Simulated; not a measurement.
# Sensitivity of the G0W0 gap of PPbS3 (P2_1/c)

Aim: change settings of a G0W0 run on PPbS3 (P2_1/c) and see what moves.

Program: an electronic-structure code. Level of theory: G0W0 on LDA, plane waves, PAW. Results are calculated unless marked as measured.

### Step 1. The structure

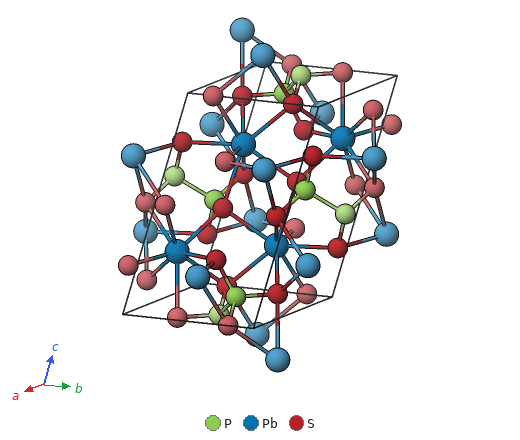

The cell as given, slightly off an axis (phosphorus green, lead blue, sulfur red). Some periodic images of atoms are drawn too.

The cell and positions are those that the Materials Project relaxed with its own functionals (PBE, PBE+U or r2SCAN), kept fixed. Spin-orbit coupling is left out unless a step names it. The default PAW set here is soft_2. Its files were made with PBE.

### Step 2. The base run: 2×2×2 mesh, 924 empty bands, screening to 90 eV

G0W0 replaces the xc potential by the self-energy, built once from these orbitals. Only a window of levels is corrected, while the sums run over the empty bands that the input names.

File input.yaml:

```yaml
crystal:
  lattice:
    - [6.7201288317, 0.0, 0.0]
    - [0.0, 7.54168117, 0.0]
    - [-6.4445218151, 0.0, 9.405765524]
  atoms:
    - { symbol: P, position: [0.37214592, 0.39146235, 0.93454498] }
    - { symbol: P, position: [0.37214592, 0.10853765, 0.43454498] }
    - { symbol: P, position: [0.62785408, 0.60853765, 0.06545502] }
    - { symbol: P, position: [0.62785408, 0.89146235, 0.56545502] }
    - { symbol: Pb, position: [0.28345885, 0.87921129, 0.74889523] }
    - { symbol: Pb, position: [0.71654115, 0.37921129, 0.75110477] }
    - { symbol: Pb, position: [0.71654115, 0.12078871, 0.25110477] }
    - { symbol: Pb, position: [0.28345885, 0.62078871, 0.24889523] }
    - { symbol: S, position: [0.77680233, 0.80977658, 0.46243223] }
    - { symbol: S, position: [0.41051231, 0.79992893, 0.05934958] }
    - { symbol: S, position: [0.41051231, 0.70007107, 0.55934958] }
    - { symbol: S, position: [0.22319767, 0.30977658, 0.03756777] }
    - { symbol: S, position: [0.1348319, 0.49586517, 0.74069272] }
    - { symbol: S, position: [0.1348319, 0.00413483, 0.24069272] }
    - { symbol: S, position: [0.58948769, 0.20007107, 0.94065042] }
    - { symbol: S, position: [0.22319767, 0.19022342, 0.53756777] }
    - { symbol: S, position: [0.8651681, 0.50413483, 0.25930728] }
    - { symbol: S, position: [0.58948769, 0.29992893, 0.44065042] }
    - { symbol: S, position: [0.8651681, 0.99586517, 0.75930728] }
    - { symbol: S, position: [0.77680233, 0.69022342, 0.96243223] }
kpoints:
  mp_grid: { grid: [2, 2, 2] }
hamiltonian:
  xc: lda
scf:
  occupations: { method: fixed }
gw:
  n_empty_bands: 924
  ecut_chi: 90.0
  qp_bands: [v4, c4]
  qp_kpoints: band_edges
  screening: { model: contour_deformation }
```

Launch:

```sh
dft run input.yaml --threads 24 --pin off --max-ram 82944MiB --backend cuda --events-out ev --progress --plain --runs-dir out --devices 1 --max-vram 78GiB
```

Numbers of over 12 decimals in the logs are rounded to 6 here.

What it wrote:

```text
GPUs: using 1 of 1 available (devices: 1).
Engine: dft, aarch64-unknown-linux-gnu
Pseudopotentials: kind: paw
Pseudopotential: P, paw, valence charge 5, recommended cutoff 420 eV (normal), P.paw
Pseudopotential: Pb, paw, valence charge 14, recommended cutoff 420 eV (normal), Pb.paw
Pseudopotential: S, paw, valence charge 6, recommended cutoff 420 eV (normal), S.paw
Functional definition: SPW92
  exchange = slater_x
  correlation = pw_c
[...]
Crystal: 20 atoms, lattice volume = 476.694 Å³
Basis set: ecut = 420 eV, 9317 PW (Γ)
Bands: 94, of which v1, the nominal top of the filled ones, is band 74 counted from 1 (73 counted from 0)
Symmetry: 4 space group operations
Space group: P21/c (ITA 14), of the structure as read, at distance tolerance 7.8e-5 Å
k-points: 8
Non-local potential: P, projectors of the file, l = 0: 2, l = 1: 2, l = 2: 2
Non-local potential: Pb, projectors of the file, l = 0: 2, l = 1: 2, l = 2: 2, l = 3: 2
Non-local potential: S, projectors of the file, l = 0: 2, l = 1: 2, l = 2: 2
PAW form: soft (Blöchl's): semilocal exchange-correlation on the pseudo side does not see the compensation charge
PAW frozen core: P, regenerated for the run's functional, and the local potential with it (the file was generated under x = pbe(κ = 0.804, μ = 0.219515), c = pbe(β = 0.066725))
PAW frozen core: Pb, regenerated for the run's functional, and the local potential with it (the file was generated under x = pbe(κ = 0.804, μ = 0.219515), c = pbe(β = 0.066725))
PAW frozen core: S, regenerated for the run's functional, and the local potential with it (the file was generated under x = pbe(κ = 0.804, μ = 0.219515), c = pbe(β = 0.066725))
PAW one-centre angular grid: P, 110 points (default); XC on 64 Gauss nodes
PAW one-centre angular grid: Pb, 590 points (default); XC on 64 Gauss nodes
PAW one-centre angular grid: S, 110 points (default); XC on 64 Gauss nodes
Initial density: superposition of atomic densities (neutral atoms: chi_scale 0, normalization atom), corrected by the library's trained network
Initial wavefunctions: pseudopotential atomic-orbital guess
[...]
Functional: x = slater, c = lda
SCF iter   1: F=—  HF=-59756.075999 eV  |F-HF|=—  |Δ(HF+E_count)|=         —  Δρ=5.93e-3  dr2=2.03e-1  ethr=1.77e-3  ⟨swp⟩=5.9  Hψ=2982  notcnv=0  defer=138
preconditioner: auto → Resta (q_TF=auto, 2.245 Å⁻¹)  ε∞=3.9  [insulator: Δε(μ)=2.178 eV  Ē_g=12.117 eV  n_scr=94 (ndim 8)  ℏωp=20.7 eV  f_vac=0.012  ε∞_Penn≈3.9]
SCF iter   2: F=—  HF=-59756.016216 eV  |F-HF|=—  |Δ(HF+E_count)|=   5.98e-2  Δρ=2.85e-3  dr2=3.39e-2  ethr=1.37e-4  ⟨swp⟩=2.1  Hψ=1174  notcnv=0  defer=144
SCF iter   3: F=—  HF=-59756.006671 eV  |F-HF|=—  |Δ(HF+E_count)|=   9.54e-3  Δρ=7.94e-4  dr2=3.46e-3  ethr=2.29e-5  ⟨swp⟩=3.6  Hψ=1197  notcnv=0  defer=144
SCF iter   4: F=—  HF=-59756.005994 eV  |F-HF|=—  |Δ(HF+E_count)|=   6.77e-4  Δρ=1.95e-4  dr2=2.37e-4  ethr=2.34e-6  ⟨swp⟩=2.2  Hψ=1019  notcnv=0  defer=144
SCF iter   5: F=—  HF=-59756.006010 eV  |F-HF|=—  |Δ(HF+E_count)|=   1.61e-5  Δρ=5.31e-5  dr2=2.52e-5  ethr=1.60e-7  ⟨swp⟩=2.9  Hψ=1406  notcnv=0  defer=144
SCF iter   6: F=—  HF=-59756.006010 eV  |F-HF|=—  |Δ(HF+E_count)|=   1.81e-8  Δρ=1.77e-5  dr2=2.42e-6  ethr=1.70e-8  ⟨swp⟩=2.0  Hψ=955  notcnv=0  defer=144
SCF iter   7: F=-59756.006011 eV  HF=-59756.006011 eV  |F-HF|=1.85e-8  |Δ(HF+E_count)|=   7.67e-7  Δρ=3.26e-6  dr2=8.24e-8  ethr=6.76e-11  ⟨swp⟩=12.9  Hψ=4633  notcnv=0
SCF 1 converged in 7 iterations: F = -59756.006011 eV  dr2 = 8.24e-8
[...]
NSCF: frozen V_eff on 8 k-points
[...]
NSCF: frozen V_eff on 8 k-points
G₀W₀ screening: q 1/8
[... further progress lines ...]
[...]
NSCF: frozen V_eff on 1 k-points
[...]
SCF converged after 7 iterations
[...]
0    78      8.2430    -8.8243    -3.9191   -13.3831  0.7732     8.8892     8.8827  root
     1    71      4.9979   -17.7639     2.2056   -15.2230  0.7370     4.6605     4.6625  root
     1    72      4.9979   -17.7639     2.2056   -15.2230  0.7370     4.6605     4.6625  root
     1    73      5.1339   -17.7427     2.1127   -15.3188  0.7387     4.8211     4.8228  root
     1    74      5.1339   -17.7427     2.1127   -15.3188  0.7387     4.8211     4.8228  root
     1    75      8.0417    -8.6395    -3.7948   -13.0552  0.7759     8.6685     8.6626  root
     1    76      8.0417    -8.6395    -3.7948   -13.0552  0.7759     8.6685     8.6626  root
     1    77      8.2289    -8.9650    -3.9008   -13.5201  0.7722     8.8899     8.8831  root
[...]
7    75      8.0922    -8.9323    -3.6796   -13.1953  0.7749     8.6809     8.6756  root
     7    76      8.0922    -8.9323    -3.6796   -13.1953  0.7749     8.6809     8.6756  root
     7    77      8.4362    -8.3660    -3.8833   -12.8492  0.7732     9.0420     9.0360  root
     7    78      8.4362    -8.3660    -3.8833   -12.8492  0.7732     9.0420     9.0360  root
```

It took 16 s on 1 × NVIDIA GB200 (shared by 2 runs) with 24 threads of Arm Neoverse V2, shared host; peak memory 3.7 GiB; 53 s of CPU time.

This step gave:

| Property | Result |
| --- | --- |
| bands summed | 998 |
| RPA ε∞ on this mesh (eigenvalues) | 7.569, 7.899, 8.135 |
| plane waves in the screening matrix | 927 |
| q-points in the mesh | 8 |
| G0W0 gap on the mesh | 3.089 eV |
| k of the valence top | 0, -0.5, 0 |
| k of the conduction bottom | -0.5, 0, 0 |
| starting gap on the mesh | 2.249 eV |
| Z at the valence top | 0.7444 |
| Z at the conduction bottom | 0.7782 |
| least direct G0W0 gap on the computed points | 3.122 eV |

The gap on the mesh goes from 2.25 eV to 3.09 eV, a correction of +0.84 eV. Between the two edge states, bare exchange in place of the xc potential would open the gap by 6.22 eV, and correlation takes back 5.38 eV.

### Step 3. Variant: guard bands

Changes to input.yaml since step 2:

```diff
@@ -33,4 +33,4 @@
 gw:
-  n_empty_bands: 924
-  ecut_chi: 90.0
+  n_empty_bands: 774
+  ecut_chi: 80
   qp_bands: [v4, c4]
@@ -38 +38,2 @@
   screening: { model: contour_deformation }
+  n_guard_bands: 12
```

What it wrote:

```text
GPUs: using 1 of 1 available (devices: 1).
[...]
Crystal: 20 atoms, lattice volume = 476.694 Å³
Basis set: ecut = 420 eV, 9317 PW (Γ)
Bands: 94, of which v1, the nominal top of the filled ones, is band 74 counted from 1 (73 counted from 0)
[... 1 set-up line as in the run before ...]
[...]
k-points: 8
[...]
SCF iter   1: F=—  HF=-59756.075999 eV  |F-HF|=—  |Δ(HF+E_count)|=         —  Δρ=5.93e-3  dr2=2.03e-1  ethr=1.77e-3  ⟨swp⟩=5.9  Hψ=2982  notcnv=0  defer=138
[...]
SCF iter   7: F=-59756.006011 eV  HF=-59756.006011 eV  |F-HF|=1.85e-8  |Δ(HF+E_count)|=   7.67e-7  Δρ=3.26e-6  dr2=8.24e-8  ethr=6.76e-11  ⟨swp⟩=12.9  Hψ=4633  notcnv=0
SCF 1 converged in 7 iterations: F = -59756.006011 eV  dr2 = 8.24e-8
[...]
NSCF: frozen V_eff on 8 k-points
[...]
G₀W₀ screening: q 1/8
[... further progress lines ...]
[...]
SCF converged after 7 iterations
[...]
0    78      8.2430    -8.8243    -3.8665   -13.3831  0.7738     8.9429     8.9353  root
     1    71      4.9979   -17.7639     2.2659   -15.2230  0.7380     4.7214     4.7228  root
     1    72      4.9979   -17.7639     2.2659   -15.2230  0.7380     4.7214     4.7228  root
     1    73      5.1339   -17.7427     2.1733   -15.3188  0.7398     4.8823     4.8834  root
     1    74      5.1339   -17.7427     2.1733   -15.3188  0.7398     4.8823     4.8834  root
     1    75      8.0417    -8.6395    -3.7438   -13.0552  0.7764     8.7205     8.7135  root
     1    76      8.0417    -8.6395    -3.7438   -13.0552  0.7764     8.7205     8.7135  root
     1    77      8.2289    -8.9650    -3.8482   -13.5201  0.7729     8.9437     8.9357  root
[...]
7    75      8.0922    -8.9323    -3.6281   -13.1953  0.7755     8.7334     8.7271  root
     7    76      8.0922    -8.9323    -3.6281   -13.1953  0.7755     8.7334     8.7271  root
     7    77      8.4362    -8.3660    -3.8343   -12.8492  0.7738     9.0921     9.0851  root
     7    78      8.4362    -8.3660    -3.8343   -12.8492  0.7738     9.0921     9.0851  root
```

The job ended after 11 s (1 × NVIDIA GB200 (shared by 2 runs) with 24 threads; peak memory 3.2 GiB; 40 s of CPU time).

The G0W0 gap on the mesh is 3.074 eV.

Against the base:

```csv
setting,base,variant
empty bands,924,774
screening cutoff (eV),90.0,80
n guard bands,-,12
```

```csv
quantity,variant,base
starting gap on the mesh,2.249,2.249
G0W0 gap on the mesh,3.074,3.089
least direct G0W0 gap on the computed points,3.107,3.122
Z at the valence top,0.745,0.744
Z at the conduction bottom,0.779,0.778
```

### Step 4. Summary of results

- base: 3.09 eV, 16 s
- guard bands: 3.07 eV, 11 s

What this shows: Guard bands: the gap moves by −0.01 eV. The variant differs from the base in empty bands, screening cutoff and n guard bands together, so the change can't be laid to one of them. All runs here use a coarse mesh and modest cutoffs; they test settings and are not final values. The 2×2×2 mesh is coarse for this cell (its supercell is 13 Å along the shortest edge). The RPA ε∞ on it, from the LDA start, is 7.57, 7.90 and 8.13; such meshes misread the long-range screening, most where the gap is narrow. Where an edge is built on 6p states of lead, bismuth or thallium, scalar-relativistic gaps usually stand too wide, by a few tenths to over one eV. The many-body steps are scalar-relativistic: spin-orbit coupling is not in them.

[Paths, hosts, dates, memory and timing lines, banners, echoed tables and standing remarks are left out of the program output.]

[Logs are printed without paths, hosts, clocks, repeated set-up lines and the standing remarks that a program may print on its own settings, such as how far it seeks lower states.]

[Runs of the session that timed out or met a known fault of the program may be left out.]

[Cells called generated may have been cut or substituted from an entry of the Crystallography Open Database or the Materials Project.]

[Hosts, paths, dates, database ids (printed as entryN), source tags and the programs' standing remarks are cut or masked in the printed files.]
